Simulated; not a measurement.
# Br_i in BaBr₂ by PBEsol and r²SCAN

A Br interstitial, placed in a void with 4 neighbours (Br_i) in BaBr₂ (Pnma), in a supercell of 72 atoms, run with PBEsol and with r²SCAN, both on PBEsol geometries, the first with 2 × 2 × 2 k-points, the second with 1 × 1 × 1 k-points. Chemical potentials are those of the pure elements in each functional. For Br this is the Br-rich limit, where the defect costs the least; other conditions shift all charge states alike. Each panel has its own valence edge at zero. The table lists the levels that lie inside the gap in both.

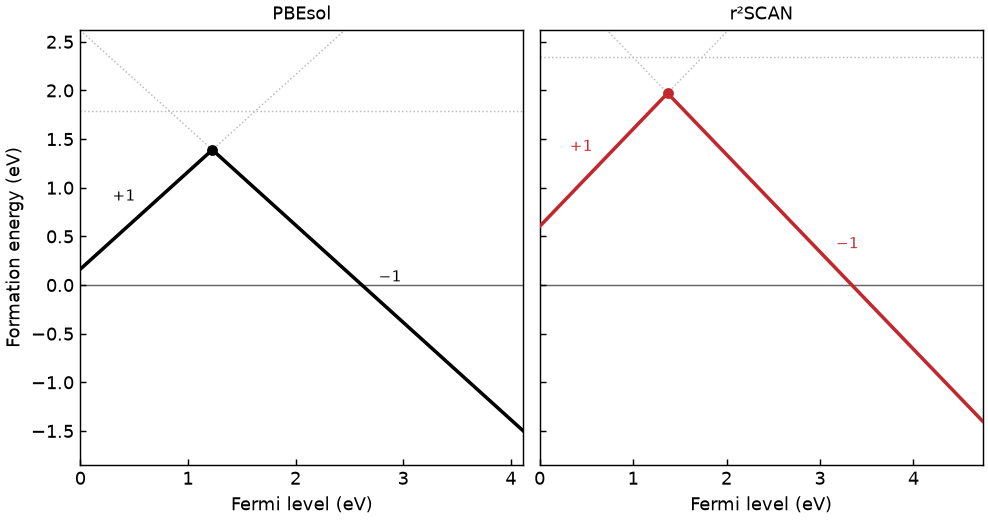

| level above the valence edge (eV) | PBEsol | r²SCAN |
| --- | --- | --- |
| ε(+1/−1) | 1.23 | 1.37 |
| gap | 4.12 | 4.74 |

The gap opens from 4.12 eV in PBEsol to 4.74 eV in r²SCAN. Through the gap the lowest state goes +1 → −1 in both. ε(+1/−1) moves up by 0.14 eV, counted from each one's valence edge. The k-points differ too, so differences of a tenth of an eV needn't come from the functional. Charge states from +1 to −1 were run. Only this site was run; in some charge states another one may be lower. Where a line runs below zero the crystal would take up the defect until the Fermi level has moved. Dotted lines continue the other charge states. Whether BaBr₂ takes this structure at room conditions isn't tested here.

Values given without a source come from calculations.

Measured cost of this study's runs, whether or not they are used above, all on 4 threads of Arm Neoverse V1, shared host:

| run | level | formula | atoms | charge | k-mesh | cutoff | runs | wall time |
| --- | --- | --- | --- | --- | --- | --- | --- | --- |
| relaxation of atoms | PBEsol | Ba24Br49 | 73 | -1 to +1 | 1×1×1 | 420 eV | 2 | 5.9 to 19 min each |
| relaxation of atoms | PBEsol, spin-polarised | Ba24Br49 | 73 | 0 | 1×1×1 | 420 eV | 1 | 16 min |
| relaxation of atoms | PBEsol | BaBr2 | 36 | 0 | 2×1×1 | 420 eV | 1 | 21 s |
| SCF and bands | PBEsol | BaBr2 | 12 | 0 | 4×6×3 | 420 eV | 2 | 72 s each |
| SCF, from a saved state | PBEsol | Ba24Br49 | 73 | -1 to +1 | 2×2×2 | 420 eV | 2 | 7.7 to 8.5 min each |
| SCF, from a saved state | PBEsol, spin-polarised | Ba24Br49 | 73 | 0 | 2×2×2 | 420 eV | 2 | 20 to 24 min each |
| SCF and fields at the nuclei, from a saved state | PBEsol, spin-polarised | Ba24Br49 | 73 | 0 | 2×2×2 | 420 eV | 1 | 15 min |
| SCF | PBEsol | BaBr2 | 36 | 0 | 4×2×2 | 420 eV | 1 | 19 s |
| place-levels (post-processing) | PBEsol | Ba24Br49 | 73 | 0 | – | – | 1 | 0.39 s |
| SCF | r2SCAN | Ba24Br49 | 73 | -1 to +1 | 1×1×1 | 500 eV | 2 | 2.3 to 2.4 min each |
| SCF and fields at the nuclei | r2SCAN, spin-polarised | Ba24Br49 | 73 | 0 | 1×1×1 | 500 eV | 1 | 6 min |
| SCF and bands | r2SCAN | BaBr2 | 12 | 0 | 2×3×1 | 500 eV | 1 | 4.5 min |
| place-levels (post-processing) | r2SCAN | Ba24Br49 | 73 | 0 | – | – | 1 | 0.23 s |

Each time is that of one step. Some steps read the files of earlier runs, which need not all be listed here.
